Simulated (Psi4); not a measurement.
# A workflow on ClF (chlorine monofluoride)

Wanted: a structure relaxation (M06-2X/cc-pVDZ), then the harmonic vibrations of ClF (chlorine monofluoride). 

The results are computed with Psi4 1.11.

**Experimental background.**

From NIST CCCBDB, for the gas: dipole moment 0.88 D.

How close the calculation comes is told below.

**1. The system as given**

ClF has 2 atoms, charge 0, and is taken as a singlet. As SMILES, `FCl`. The coordinates come from a GFN2-xTB relaxation. The run starts from this shape.

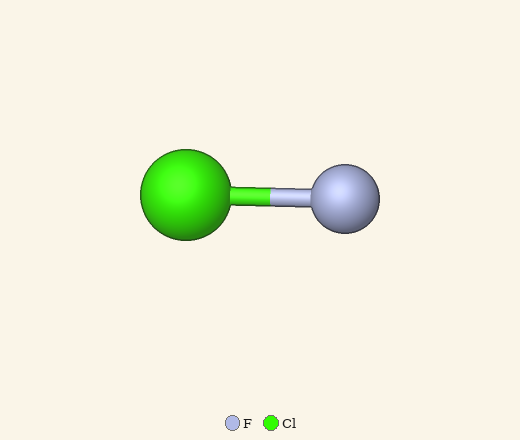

The structure, seen from a chosen angle (fluorine light blue, chlorine green).

**2. A structure relaxation at M06-2X/cc-pVDZ (density fitting) (run 1)**

File input.dat:

```
memory 1.6 GB

molecule m {
  F      0.00000000     0.00000000     0.00000000
  Cl     0.00000000     0.00000000     3.17899177
  units bohr
}

set globals {
  geom_maxiter 60
}

e, wfn = opt("m06-2x/cc-pVDZ", return_wfn=True)
print_variables()
```

The run is started by

```sh
$ psi4 -n 1 input.dat output.dat
```

output.dat:

```text
Psi4 1.11 release

gradient() will perform analytic gradient computation.

   => Loading Basis Set <=

    Name: CC-PVDZ
    Role: ORBITAL
    Keyword: BASIS

         ---------------------------------------------------------
                                   SCF
                              RKS Reference
                        1 Threads,   1525 MiB Core
         ---------------------------------------------------------

  ==> Geometry <==

    Molecular point group: c2v
    Full point group: C_inf_v

    Geometry (in Bohr), charge = 0, multiplicity = 1:

       Center              X                  Y                   Z               Mass
    ------------   -----------------  -----------------  -----------------  -----------------
         F            0.000000000000     0.000000000000    -2.059873031200    18.998403162730
         CL           0.000000000000     0.000000000000     1.119118738800    34.968852682000

  Running in c2v symmetry.

  Rotational constants: A = ************  B =      0.48389  C =      0.48389 [cm^-1]
  Rotational constants: A = ************  B =  14506.67826  C =  14506.67826 [MHz]
  Nuclear repulsion =   48.128466844064846

  Charge       = 0
  Multiplicity = 1
  Electrons    = 26
  Nalpha       = 13
  Nbeta        = 13

  ==> Algorithm <==

  SCF Algorithm Type is DF.
  DIIS enabled.
  MOM disabled.
  Fractional occupation disabled.
  Guess Type is SAD.
  Energy threshold   = 1.00e-08
  Density threshold  = 1.00e-08
  Integral threshold = 1.00e-12

  ==> Primary Basis <==

  Basis Set: CC-PVDZ
    Blend: CC-PVDZ
    Number of shells: 14
    Number of basis functions: 32
    Number of Cartesian functions: 34
    Spherical Harmonics?: true
    Max angular momentum: 2

  ==> DFT Potential <==

   => LibXC <=

    Version 7.1.2

   => Composite Functional: M06-2X <=

    Deriv               =              1
    GGA                 =           TRUE
    Meta                =           TRUE

    Exchange Hybrid     =           TRUE
    MP2 Hybrid          =          FALSE

   => Exchange Functionals <=

    1.0000   XC_HYB_MGGA_X_M06_2X

   => Exact (HF) Exchange <=

    0.5400               HF

   => Correlation Functionals <=

    1.0000   XC_MGGA_C_M06_2X

   => LibXC Density Thresholds  <==

    XC_MGGA_C_M06_2X:  1.00E-12
    XC_HYB_MGGA_X_M06_2X:  1.00E-15

   => Molecular Quadrature <=

    Radial Scheme          =       TREUTLER
    Pruning Scheme         =           NONE
    Nuclear Scheme         =       TREUTLER

    Blocking Scheme        =         OCTREE
    BS radius alpha        =              1
    Pruning alpha          =              1
    Radial Points          =             75
    Spherical Points       =            302
    Total Points           =          41826
    Total Blocks           =            371
    Max Points             =            255
    Max Functions          =             32
    Weights Tolerance      =       1.00E-15

   => Loading Basis Set <=

    Name: (CC-PVDZ AUX)
    Role: JKFIT
    Keyword: DF_BASIS_SCF

  ==> Integral Setup <==

  DFHelper Memory: AOs need 0.002 GiB; user supplied 1.024 GiB.
  SCF_SUBTYPE=INCORE selected. In-core MEM_DF algorithm will be used.
  Using in-core AOs.

  ==> MemDFJK: Density-Fitted J/K Matrices <==

    J tasked:                   Yes
    K tasked:                   Yes
    wK tasked:                   No
    Memory [MiB]:              1048
    Algorithm:                 Core
    Schwarz Cutoff:           1E-12
    Mask sparsity (%):       0.0000
    Fitting Condition:        1E-10

   => Auxiliary Basis Set <=

  Basis Set: (CC-PVDZ AUX)
    Blend: CC-PVDZ-JKFIT
    Number of shells: 60
    Number of basis functions: 182
    Number of Cartesian functions: 211
    Spherical Harmonics?: true
    Max angular momentum: 3

  Cached 100.0% of DFT collocation blocks in 0.093 [GiB].

  Minimum eigenvalue in the overlap matrix is 5.7914574710E-02.
  Reciprocal condition number of the overlap matrix is 2.3174050095E-02.
    Using symmetric orthogonalization.

  ==> Pre-Iterations <==

  SCF Guess: Superposition of Atomic Densities via on-the-fly atomic UHF (no occupation information).

   -------------------------
    Irrep   Nso     Nmo
   -------------------------
     A1        16      16
     A2         2       2
     B1         7       7
     B2         7       7
   -------------------------
    Total      32      32
   -------------------------

  ==> Iterations <==

                           Total Energy        Delta E     RMS |[F,P]|

   @DF-RKS iter SAD:  -559.62267753874562   -5.59623e+02   0.00000e+00
   @DF-RKS iter   1:  -559.88756310100518   -2.64886e-01   1.09592e-02 ADIIS/DIIS
   @DF-RKS iter   2:  -559.89037432558098   -2.81122e-03   1.02664e-02 ADIIS/DIIS
   @DF-RKS iter   3:  -559.90190327787161   -1.15290e-02   2.34818e-03 ADIIS/DIIS
   @DF-RKS iter   4:  -559.90262344656924   -7.20169e-04   4.21285e-04 ADIIS/DIIS
   @DF-RKS iter   5:  -559.90264751581333   -2.40692e-05   7.27591e-05 DIIS
   @DF-RKS iter   6:  -559.90264840729492   -8.91482e-07   8.94176e-06 DIIS
   @DF-RKS iter   7:  -559.90264841942724   -1.21323e-08   2.58730e-06 DIIS
   @DF-RKS iter   8:  -559.90264842056945   -1.14221e-09   1.93185e-07 DIIS
   @DF-RKS iter   9:  -559.90264842057752   -8.07177e-12   1.83989e-08 DIIS
   @DF-RKS iter  10:  -559.90264842057775   -2.27374e-13   1.05818e-09 DIIS
  Energy and wave function converged.

  ==> Post-Iterations <==

   Electrons on quadrature grid:
      Ntotal   =   25.9999873427 ; deviation = -1.266e-05

    Orbital Energies [Eh]
    ---------------------

    Doubly Occupied:

[... 16 lines left out ...]
    Final Occupation by Irrep:
[... 9 lines left out ...]
    Nuclear Repulsion Energy =             48.1284668440648460
[... 1 line left out ...]
    Two-Electron Energy =                 280.3141634008379697
[... 1 line left out ...]
    Empirical Dispersion Energy =           0.0000000000000000
[... 1 line left out ...]
    Total Energy =                       -559.9026484205777479
[... 15 lines left out ...]
 Dipole Y            :          0.0000000            0.0000000            0.0000000
[... 71 lines left out ...]
    Weights Tolerance      =       1.00E-15
[... 35 lines left out ...]
	Measures of convergence in internal coordinates in au.
[... 6 lines left out ...]
	  Convergence Criteria     1.00e-06 *    3.00e-04 *             o    1.20e-03 *             o~
[... 114 lines left out ...]
                           Total Energy        Delta E     RMS |[F,P]|
[... 2 lines left out ...]
   @DF-RKS iter   1:  -559.90314157172190    1.16766e-02   5.18136e-04 ADIIS/DIIS
[... 1 line left out ...]
   @DF-RKS iter   3:  -559.90317949499831   -1.01487e-05   6.47330e-05 DIIS
[... 1 line left out ...]
   @DF-RKS iter   5:  -559.90318008083602   -7.79633e-08   2.10787e-06 DIIS
[... 1 line left out ...]
   @DF-RKS iter   7:  -559.90318008177792   -2.77396e-11   7.85503e-08 DIIS
[... 1 line left out ...]
   @DF-RKS iter   9:  -559.90318008177906    4.54747e-13   5.13097e-10 DIIS
[... 7 lines left out ...]
    Final Occupation by Irrep:
[... 9 lines left out ...]
    Nuclear Repulsion Energy =             48.8601269206296678
[... 1 line left out ...]
    Two-Electron Energy =                 281.0317969871409787
[... 1 line left out ...]
    Empirical Dispersion Energy =           0.0000000000000000
[... 1 line left out ...]
    Total Energy =                       -559.9031800817790554
[... 15 lines left out ...]
 Dipole Y            :          0.0000000            0.0000000            0.0000000
[... 40 lines left out ...]
    Weights Tolerance      =       1.00E-15
[... 35 lines left out ...]
	Measures of convergence in internal coordinates in au.
[... 6 lines left out ...]
	  Convergence Criteria     1.00e-06 *    3.00e-04 *             o    1.20e-03 *             o
[... 80 lines left out ...]
                           Total Energy        Delta E     RMS |[F,P]|
[... 2 lines left out ...]
   @DF-RKS iter   1:  -559.90320281789968    3.67333e-03   1.63518e-04 ADIIS/DIIS
[... 1 line left out ...]
   @DF-RKS iter   3:  -559.90320662277088   -1.03478e-06   2.28292e-05 DIIS
[... 1 line left out ...]
   @DF-RKS iter   5:  -559.90320669402615   -7.47468e-09   6.79071e-07 DIIS
[... 1 line left out ...]
   @DF-RKS iter   7:  -559.90320669412313   -3.52429e-12   2.48219e-08 DIIS
[... 1 line left out ...]
  Energy and wave function converged.
[... 12 lines left out ...]
  @DF-RKS Final Energy:  -559.90320669412279
[... 4 lines left out ...]
    One-Electron Energy =                -871.9100832983149303
[... 1 line left out ...]
    DFT Exchange-Correlation Energy =     -18.3452710310404257
[... 1 line left out ...]
    VV10 Nonlocal Energy =                  0.0000000000000000
[... 15 lines left out ...]
 Dipole X            :          0.0000000            0.0000000            0.0000000
[... 1 line left out ...]
 Dipole Z            :         -0.0180010            0.4766127            0.4586117
[... 73 lines left out ...]
	                                 ==> Convergence Check <==
[... 6 lines left out ...]
	   Step    Total Energy     Delta E     Max Force     RMS Force      Max Disp      RMS Disp
[... 65 lines left out ...]
                           Total Energy        Delta E     RMS |[F,P]|
[... 2 lines left out ...]
   @DF-RKS iter   1:  -559.90320711435879   -3.08925e-04   1.38442e-05 DIIS
[... 1 line left out ...]
   @DF-RKS iter   3:  -559.90320714169206   -7.49264e-09   2.00049e-06 DIIS
[... 1 line left out ...]
   @DF-RKS iter   5:  -559.90320714223674   -5.33191e-11   5.78737e-08 DIIS
[... 1 line left out ...]
   @DF-RKS iter   7:  -559.90320714223685    1.13687e-13   2.10658e-09 DIIS
[... 28 lines left out ...]
    Final Occupation by Irrep:
[... 5 lines left out ...]
  @DF-RKS Final Energy:  -559.90320714223685

   => Energetics <=

    Nuclear Repulsion Energy =             49.0729630638289009
    One-Electron Energy =                -871.8712083627336824
    Two-Electron Energy =                 281.2401658701780889
    DFT Exchange-Correlation Energy =     -18.3451277135101734
    Empirical Dispersion Energy =           0.0000000000000000
    VV10 Nonlocal Energy =                  0.0000000000000000
    Total Energy =                       -559.9032071422368517

Computation Completed

Properties will be evaluated at   0.000000,   0.000000,   0.000000 [a0]

Properties computed using the SCF density matrix

 Multipole Moments:

 ------------------------------------------------------------------------------------
     Multipole            Electronic (a.u.)      Nuclear  (a.u.)        Total (a.u.)
 ------------------------------------------------------------------------------------

 L = 1.  Multiply by 2.5417464519 to convert [e a0] to [Debye]
 Dipole X            :          0.0000000            0.0000000            0.0000000
 Dipole Y            :          0.0000000            0.0000000            0.0000000
 Dipole Z            :         -0.0176177            0.4768042            0.4591866
 Magnitude           :                                                    0.4591866

 ------------------------------------------------------------------------------------

	total time  =          1 seconds =       0.02 minutes

         ------------------------------------------------------------
                                   SCF GRAD
         ------------------------------------------------------------

  ==> Geometry <==

    Molecular point group: c2v
    Full point group: C_inf_v

    Geometry (in Bohr), charge = 0, multiplicity = 1:

       Center              X                  Y                   Z               Mass
    ------------   -----------------  -----------------  -----------------  -----------------
         F            0.000000000000     0.000000000000    -2.020227120912    18.998403162730
         CL           0.000000000000     0.000000000000     1.097579313580    34.968852682000

  Nuclear repulsion =   49.072963063828901

   => Molecular Quadrature <=

    Radial Scheme          =       TREUTLER
    Pruning Scheme         =           NONE
    Nuclear Scheme         =       TREUTLER

    Blocking Scheme        =         OCTREE
    BS radius alpha        =              1
    Pruning alpha          =              1
    Radial Points          =             75
    Spherical Points       =            302
    Total Points           =          41814
    Total Blocks           =            369
    Max Points             =            256
    Max Functions          =             32
    Weights Tolerance      =       1.00E-15

  -Total Gradient:
     Atom            X                  Y                   Z
    ------   -----------------  -----------------  -----------------
       1       -0.000000000000     0.000000000000     0.000441663680
       2        0.000000000000     0.000000000000     0.000504151465

	total time  =          0 seconds =       0.00 minutes

    			-----------------------------------------

    			 OPTKING 3.0: for geometry optimizations

    			        with contributions from

    			-----------------------------------------

	                            ===> Fragment 1 <==

	 Z (Atomic Numbers)          Masses                          Geom
	       9.000000            18.998403          0.00000000  0.00000000 -2.02022712
	      17.000000            34.968853          0.00000000  0.00000000  1.09757931

	 - Coordinate -           - BOHR/RAD -       - ANG/DEG -
	 R(1,2)           =         3.117806           1.649872

	        --- Internal Coordinate Step in ANG or DEG, aJ/ANG or AJ/DEG ---
	-------------------------------------------------------------------------------
	           Coordinate      Previous         Force          Change          New
	           ----------      --------        ------          ------        ------
	               R(1,2)       1.64987       -0.00026       -0.00006       1.64982
	-------------------------------------------------------------------------------

	                                 ==> Convergence Check <==

	Measures of convergence in internal coordinates in au.

	Criteria marked as inactive (o), active & met (*), and active & unmet ( ).

	----------------------------------------------------------------------------------------------
	   Step    Total Energy     Delta E     Max Force     RMS Force      Max Disp      RMS Disp
	----------------------------------------------------------------------------------------------
	  Convergence Criteria     1.00e-06 *    3.00e-04 *             o    1.20e-03 *             o
	----------------------------------------------------------------------------------------------
	     4    -559.90320714   -4.48e-07 *    3.12e-05 *    3.12e-05 o    1.05e-04 *    1.05e-04 o  ~
	----------------------------------------------------------------------------------------------

Next Geometry in Ang
	Fragment 1 (Ang)

	    F   0.0000000000   0.0000000000  -1.0690302907
	   Cl   0.0000000000   0.0000000000   0.5807860976

    Final optimized geometry and variables:
    Molecular point group: c2v
    Full point group: C_inf_v

    Geometry (in Bohr), charge = 0, multiplicity = 1:

    F            0.000000000000     0.000000000000    -2.020227120912
    CL           0.000000000000     0.000000000000     1.097579313580

  Variable Map:
  ----------------------------------------------------------------------------
  "CURRENT ENERGY"              =>    -559.903207142237
  "CURRENT REFERENCE ENERGY"    =>    -559.903207142237
  "DD SOLVATION ENERGY"         =>       0.000000000000
  "DFT FUNCTIONAL TOTAL ENERGY" =>    -559.903207142237
  "DFT TOTAL ENERGY"            =>    -559.903207142237
  "DFT VV10 ENERGY"             =>       0.000000000000
  "DFT XC ENERGY"               =>     -18.345127713510
  "GRID ELECTRONS ALPHA"        =>      12.999995507680
  "GRID ELECTRONS BETA"         =>      12.999995507680
  "GRID ELECTRONS TOTAL"        =>      25.999991015360
  "NUCLEAR REPULSION ENERGY"    =>      49.072963063829
  "ONE-ELECTRON ENERGY"         =>    -871.871208362734
  "OPTIMIZATION ITERATIONS"     =>       4.000000000000
  "PCM POLARIZATION ENERGY"     =>       0.000000000000
  "PE ENERGY"                   =>       0.000000000000
  "SCF ITERATION ENERGY"        =>    -559.903207142237
  "SCF ITERATIONS"              =>       7.000000000000
  "SCF TOTAL ENERGY"            =>    -559.903207142237
  "TWO-ELECTRON ENERGY"         =>     281.240165870178
  "XC GRID RADIAL POINTS"       =>      75.000000000000
  "XC GRID SPHERICAL POINTS"    =>     302.000000000000
  "XC GRID TOTAL POINTS"        =>   41814.000000000000

  Array Variable Map:
  ----------------------------------------------------------------------------
  "CURRENT DIPOLE"              =>       0.000000000000 ... 0.459186564383 1 by 3
  "CURRENT GRADIENT"            =>      -0.000000000000 ... 0.000504151465 2 by 3
  "DFT TOTAL GRADIENT"          =>      -0.000000000000 ... 0.000504151465 2 by 3
  "SCF DIPOLE"                  =>       0.000000000000 ... 0.459186564383 1 by 3
  "SCF TOTAL ENERGIES"          =>    -559.902898189334 ... -559.903207142237 1 by 8
  "SCF TOTAL GRADIENT"          =>      -0.000000000000 ... 0.000504151465 2 by 3

    Psi4 run time: 0:00:05.00

[set-up sections that repeat, and orbital energies of the middle runs, are left out above]
```

On the terminal:

```text
Optimizer: Optimization complete!
```

It took 6 s on 1 thread of Intel Xeon 6975P-C (Granite Rapids), shared host; peak memory 0.37 GiB.

The path in brief:

```csv
step,energy from the first frame kept (eV),largest force (eV/Å)
0,0.0000,0.9610
1,-0.0145,0.2472
2,-0.0152,0.0434
3,-0.0152,0.0259
```

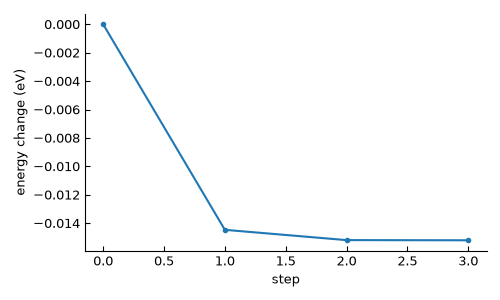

Energy along the run.

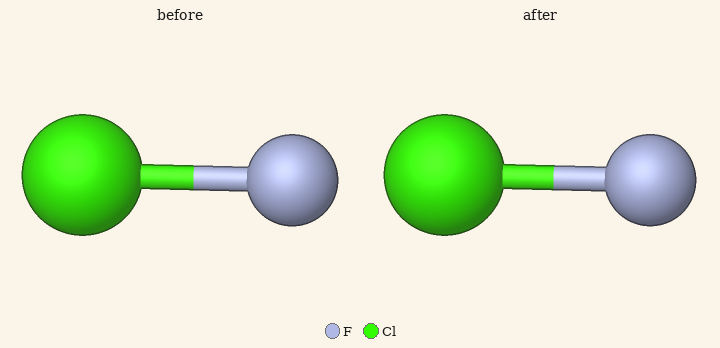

Before and after, at one scale.

After the run. Bond lengths: F1–Cl2 1.650 Å.

[end of part 1 of 2]
